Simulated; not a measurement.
**Si₂H₃+ (singlet): correlated methods under varied settings**

What do other methods and options give for Si₂H₃+ (singlet) at this geometry, and how long do they take?

The runs use an electronic-structure code, Gaussian basis; the settings change from run to run.

20 further runs of the same task are left out: 9 that didn't finish, 11 set aside as unsound or not needed.

## (1) The geometry

The geometry is a PBE0/def2-TZVP stationary point (not a proven minimum) of the parent state, kept for this charge and spin.

5 atoms, charge 1, spin multiplicity 1.

Atoms are counted from 1 here; the program's logs count them from 0.

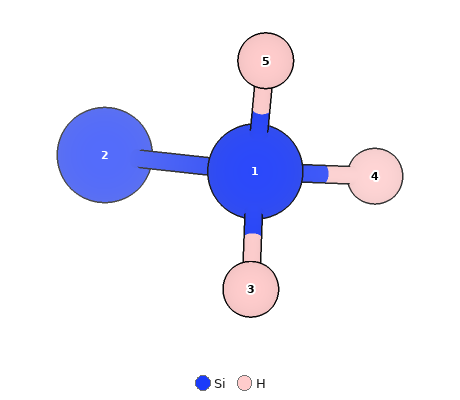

The geometry (silicon blue, hydrogen pink); atoms are numbered from 1 in the order of the file.

## (2) NEVPT2(6,7)/6-31G*

The input, in.yaml:

```yaml
crystal:
  periodic: [false, false, false]
  atoms:
    - {symbol: Si, position_ang: [0.005068, 0.000000, 1.096519]}
    - {symbol: Si, position_ang: [0.007092, 0.000000, -1.271468]}
    - {symbol: H, position_ang: [0.568683, 1.206193, 1.768182]}
    - {symbol: H, position_ang: [-1.476221, -0.000005, 1.338443]}
    - {symbol: H, position_ang: [0.568691, -1.206189, 1.768182]}
basis:
  gaussian: {orbitals: "6-31G*"}
total_charge: 1
correlation: {method: sc_nevpt2, electrons: outside_noble_gas, active_space: {window: {electrons: 6, orbitals: 7}}}
```

On the command line:

```bash
> dft run in.yaml --threads 1 --pin off --events-out ev --progress --plain --max-ram 2393MiB
```

The program printed:

```text
Functional definition: HF
  name "HF"
  cite "Fock, Z. Phys. 61, 126 (1930) doi:10.1007/BF01340294"
  parent pbe
  exchange = exact_x
  correlation = 0
426 factors; integrals over basis functions are off by at most 9.7e-4 eV
mean field evaluation 1: about -15759.6022 eV, gradient 1.6e1 eV
mean field evaluation 2: about -15759.6108 eV, gradient 1.6e1 eV
mean field evaluation 4: about -15761.3312 eV, gradient 1.7e0 eV
mean field evaluation 8: about -15761.3635 eV, gradient 8.9e-5 eV
mean field -15761.36348951 eV, -579.2194248036 hartree, gradient 1.9e-6 eV, S^2 0.000000; 0 other end points of the search recorded, 0 dependent functions left out; unrestricted orbitals would lower it
reference -15761.36348951 eV, -579.2194248036 hartree; 15, 15 occupied and 29, 29 virtual orbitals, 426 factors
state -15763.09168445 eV, -579.2829347962 hartree
state -15763.09168445 eV, -579.2829347962 hartree; corrected -15765.16375467 eV, -579.3590819724 hartree
state -15763.08511455 eV, -579.2826933568 hartree
state -15763.08511455 eV, -579.2826933568 hartree; corrected -15765.16949211 eV, -579.3592928192 hartree
state -15763.08511455 eV, -579.2826933568 hartree; corrected -15765.16949211 eV, -579.3592928192 hartree
state -15762.98640793 eV, -579.2790659555 hartree
state -15762.98640793 eV, -579.2790659555 hartree; corrected -15765.19726939 eV, -579.3603136155 hartree
state -15762.98640793 eV, -579.2790659555 hartree; corrected -15765.19726939 eV, -579.3603136155 hartree
the orbitals are reached from a further start. From the first start the search ends at -15763.08482077 eV, -579.2826825608 hartree
WARN: the results are in doubt because another end's mean lies 0.105 eV lower, and its corrected mean 0.034 eV higher
Total energy: -15765.19726939 eV, -579.3603136155 hartree
In doubt: another end's mean lies 0.105 eV lower, and its corrected mean 0.034 eV higher
```

It took 7 s on 1 thread of Arm Neoverse V2, shared host.

From the report: 625 determinants; active occupations 1.98, 1.98, 1.89, 0.06, 0.05, 0.02, 0.02. Mind the lines of doubt at the end of the log.

## (3) BCCD(T) on UHF/STO-3G

Edit in.yaml of step 2 so:

```diff
@@ -9,4 +9,7 @@
 basis:
-  gaussian: {orbitals: "6-31G*"}
+  gaussian: {orbitals: STO-3G, fitting: {mean_field: def2-universal-jkfit}}
 total_charge: 1
-correlation: {method: sc_nevpt2, electrons: outside_noble_gas, active_space: {window: {electrons: 6, orbitals: 7}}}
+magnetization: {spin_polarized: true, initial_magnetization: 0}
+correlation: {method: bccd_t, electrons: outside_noble_gas}
+scf: {lower_state_search: full}
+output: {forces: true}
```

Same command.

The program printed, shortened:

```text
Functional definition: HF
  name "HF"
  cite "Fock, Z. Phys. 61, 126 (1930) doi:10.1007/BF01340294"
  parent pbe
[...]
310 factors; integrals over basis functions are off by at most 7.5e-3 eV
[...]
mean field -15583.91601737 eV, -572.6983504807 hartree, gradient 1.1e-6 eV, S^2 0.128409; 13 other end points of the search recorded, 0 dependent functions left out
determinant -15583.91601737 eV, -572.6983504807 hartree, with singles and doubles -15586.69739405 eV, -572.8005641883 hartree
determinant -15583.91208541 eV, -572.6982059840 hartree, with singles and doubles -15586.69875487 eV, -572.8006141977 hartree
determinant -15582.48506737 eV, -572.6457640382 hartree, with singles and doubles -15584.95798666 eV, -572.7366421459 hartree
determinant -15582.41193594 eV, -572.6430765075 hartree, with singles and doubles -15584.88269906 eV, -572.7338753774 hartree
[...]
reference -15583.91601737 eV, -572.6983504807 hartree; 5, 5 occupied and 6, 6 virtual orbitals, 310 factors
second order -1.74507264 eV of doubles, -0.00000000 eV of singles
cycle   1  -2.80908512 eV  change   -2.2e-2 eV  update   1.3e-2
[...]
cycle  22  -2.78438558 eV  change    2.7e-8 eV  update   2.6e-8
perturbative correction -0.02480290 eV, -0.0009114898 hartree
[...]
Total energy: -15586.72520585 eV, -572.8015862532 hartree
Atom 0 at     0.005068     0.000000     1.096519 Å, force    -0.817317    -0.000003     1.302288 eV/Å
Atom 1 at     0.007092     0.000000    -1.271468 Å, force     0.221946     0.000001     0.617060 eV/Å
Atom 2 at     0.568683     1.206193     1.768182 Å, force    -0.194093    -0.557454    -0.829550 eV/Å
Atom 3 at    -1.476221    -0.000005     1.338443 Å, force     0.983561     0.000003    -0.260247 eV/Å
Atom 4 at     0.568691    -1.206189     1.768182 Å, force    -0.194097     0.557453    -0.829550 eV/Å
Dipole moment:     0.077405     0.000000    -0.879622 e Å
```

Run time: 1.4 s. Hardware: 1 thread of Arm Neoverse V2, shared host.

From the report: ⟨S²⟩ of the determinant 0.128 (pure singlet: 0.00); correlation -2.8092 eV; largest double amplitude 0.10.

## (4) CISD/cc-pVDZ

Edit in.yaml of step 3 so:

```diff
@@ -9,7 +9,6 @@
 basis:
-  gaussian: {orbitals: STO-3G, fitting: {mean_field: def2-universal-jkfit}}
+  gaussian: {orbitals: cc-pVDZ}
 total_charge: 1
-magnetization: {spin_polarized: true, initial_magnetization: 0}
-correlation: {method: bccd_t, electrons: outside_noble_gas}
-scf: {lower_state_search: full}
+correlation: {active_space: {ras: {orbitals: [5, 0, 36], electrons: 10, max_holes: 2, max_particles: 2}, fixed_orbitals: true}}
+accuracy: high
 output: {forces: true}
```

Launched as before.

The program printed, shortened:

```text
Functional definition: HF
  name "HF"
  cite "Fock, Z. Phys. 61, 126 (1930) doi:10.1007/BF01340294"
  parent pbe
[...]
1140 factors; integrals over basis functions are off by at most 3.8e-9 eV
[...]
mean field -15762.32618788 eV, -579.2548033163 hartree, gradient 1.5e-8 eV, S^2 0.000000; 0 other end points of the search recorded, 0 dependent functions left out
reference -15762.32618788 eV, -579.2548033163 hartree; 15, 15 occupied and 36, 36 virtual orbitals, 1140 factors
state -15767.32818388 eV, -579.4386232786 hartree
[...]
Total energy: -15767.32818388 eV, -579.4386232786 hartree
Atom 0 at     0.005068     0.000000     1.096519 Å, force    -0.249041    -0.000001     1.755548 eV/Å
Atom 1 at     0.007092     0.000000    -1.271468 Å, force     0.076367     0.000000    -0.523372 eV/Å
Atom 2 at     0.568683     1.206193     1.768182 Å, force     0.081645     0.095348    -0.462866 eV/Å
Atom 3 at    -1.476221    -0.000005     1.338443 Å, force     0.009384     0.000000    -0.306443 eV/Å
Atom 4 at     0.568691    -1.206189     1.768182 Å, force     0.081646    -0.095347    -0.462866 eV/Å
Dipole moment:     0.076481     0.000000    -0.676993 e Å
```

Wall time 2.8 s (1 thread of Arm Neoverse V2, shared host).

From the report: 23,225 determinants.

## (5) MP2 on UHF/6-31G*

Edit in.yaml of step 4 so:

```diff
@@ -9,6 +9,6 @@
 basis:
-  gaussian: {orbitals: cc-pVDZ}
+  gaussian: {orbitals: "6-31G*"}
 total_charge: 1
-correlation: {active_space: {ras: {orbitals: [5, 0, 36], electrons: 10, max_holes: 2, max_particles: 2}, fixed_orbitals: true}}
-accuracy: high
-output: {forces: true}
+magnetization: {spin_polarized: true, initial_magnetization: 0}
+correlation: {method: mp2, electrons: outside_noble_gas}
+scf: {lower_state_search: light}
```

The command is unchanged.

The program printed, shortened:

```text
Functional definition: HF
  name "HF"
  cite "Fock, Z. Phys. 61, 126 (1930) doi:10.1007/BF01340294"
  parent pbe
[...]
426 factors; integrals over basis functions are off by at most 9.7e-4 eV
[...]
mean field -15761.43703231 eV, -579.2221274518 hartree, gradient 2.8e-6 eV, S^2 0.375216; 7 other end points of the search recorded, 0 dependent functions left out
10 core orbitals not correlated: weight in the atoms' cores, before any rotation towards them, 1.000 or more for the frozen orbitals, at most 0.000 for the correlated occupied ones
reference -15761.43703231 eV, -579.2221274518 hartree; 5, 5 occupied and 29, 29 virtual orbitals, 426 factors
second order -3.29040454 eV of doubles, -0.00000000 eV of singles
Total energy: -15764.72743686 eV, -579.3430475885 hartree
```

Run time: 0.91 s. Hardware: 1 thread of Arm Neoverse V2, shared host.

From the report: ⟨S²⟩ of the determinant 0.375 (pure singlet: 0.00).

## (6) CCSDT(Q)/6-31G*

Edit in.yaml of step 5 so:

```diff
@@ -11,4 +11,5 @@
 total_charge: 1
-magnetization: {spin_polarized: true, initial_magnetization: 0}
-correlation: {method: mp2, electrons: outside_noble_gas}
-scf: {lower_state_search: light}
+magnetization: {spin_polarized: false}
+hamiltonian: {xc: {name: PBE}}
+correlation: {method: ccsdt_q, electrons: outside_noble_gas, diis_vectors: 1}
+output: {forces: true}
```

The command is unchanged.

The program printed, shortened:

```text
Functional definition: PBE
  name "PBE"
  cite "Perdew, Burke & Ernzerhof, Phys. Rev. Lett. 77, 3865 (1996) doi:10.1103/PhysRevLett.77.3865"
  parent pbe
[...]
796 factors; integrals over basis functions are off by at most 1.3e-7 eV
[...]
mean field -15784.18241660 eV, -580.0580049071 hartree, gradient 1.1e-6 eV, S^2 0.000000; 1 other end points of the search recorded, 0 dependent functions left out
10 core orbitals not correlated: weight in the atoms' cores, before any rotation towards them, 1.000 or more for the frozen orbitals, at most 0.000 for the correlated occupied ones
reference -15760.59173309 eV, -579.1910632782 hartree; 5, 5 occupied and 29, 29 virtual orbitals, 796 factors
second order -3.96879777 eV of doubles, -0.41435733 eV of singles
cycle   1  -4.86906009 eV  change   -5.0e-1 eV  update   9.7e-2
[...]
cycle  33  -5.40879470 eV  change    7.2e-7 eV  update   7.5e-7
perturbative correction -0.00850933 eV, -0.0003127122 hartree
[...]
Total energy: -15766.00903712 eV, -579.3901455296 hartree
Atom 0 at     0.005068     0.000000     1.096519 Å, force    -0.269693    -0.000001     1.119439 eV/Å
Atom 1 at     0.007092     0.000000    -1.271468 Å, force     0.091998     0.000000    -0.115896 eV/Å
Atom 2 at     0.568683     1.206193     1.768182 Å, force     0.116487     0.163603    -0.381691 eV/Å
Atom 3 at    -1.476221    -0.000005     1.338443 Å, force    -0.055279    -0.000000    -0.240161 eV/Å
Atom 4 at     0.568691    -1.206189     1.768182 Å, force     0.116488    -0.163602    -0.381691 eV/Å
Dipole moment:     0.075452     0.000000    -0.672299 e Å
```

Wall time 46 s (1 thread of Arm Neoverse V2, shared host); peak memory 0.58 GiB.

From the report: correlation -5.4173 eV; T1 0.032; largest double amplitude 0.07. The orbitals are Kohn-Sham ones, so correlation energy and T1 don't compare with those on Hartree-Fock orbitals.

## (7) All runs side by side

Where basis and cores are those of an earlier RCCSDT(Q)/cc-pVDZ run (-15768.0063 eV), and the state is the same kind, the miss against it is given. † marks a result that the program doubts.

| level | correlated | functions | energy (eV) | from RCCSDT(Q) (meV) | time |
| --- | --- | --- | --- | --- | --- |
| NEVPT2(6,7)/6-31G* † | outside noble gas | 44 | -15765.1973 |  | 7 s |
| BCCD(T) on UHF/STO-3G | outside noble gas | 21 | -15586.7252 |  | 1.4 s |
| CISD/cc-pVDZ | outside noble gas | 51 | -15767.3282 | 678.1 | 2.8 s |
| MP2 on UHF/6-31G* | outside noble gas | 44 | -15764.7274 |  | 0.91 s |
| CCSDT(Q)/6-31G* (on PBE orbitals) | outside noble gas | 44 | -15766.0090 |  | 46 s |

## (8) Summary of results

```
quantity                                    value
    runs                                        5
quickest                MP2 on UHF/6-31G*, 0.91 s
 slowest  CCSDT(Q)/6-31G* (on PBE orbitals), 46 s
```

Total energies in different bases, with other cores or another treatment of relativity can't be set against each other. CCSDT(Q)/6-31G* (on PBE orbitals) took 50 times as long as MP2 on UHF/6-31G*; the jobs differ in more than the method.
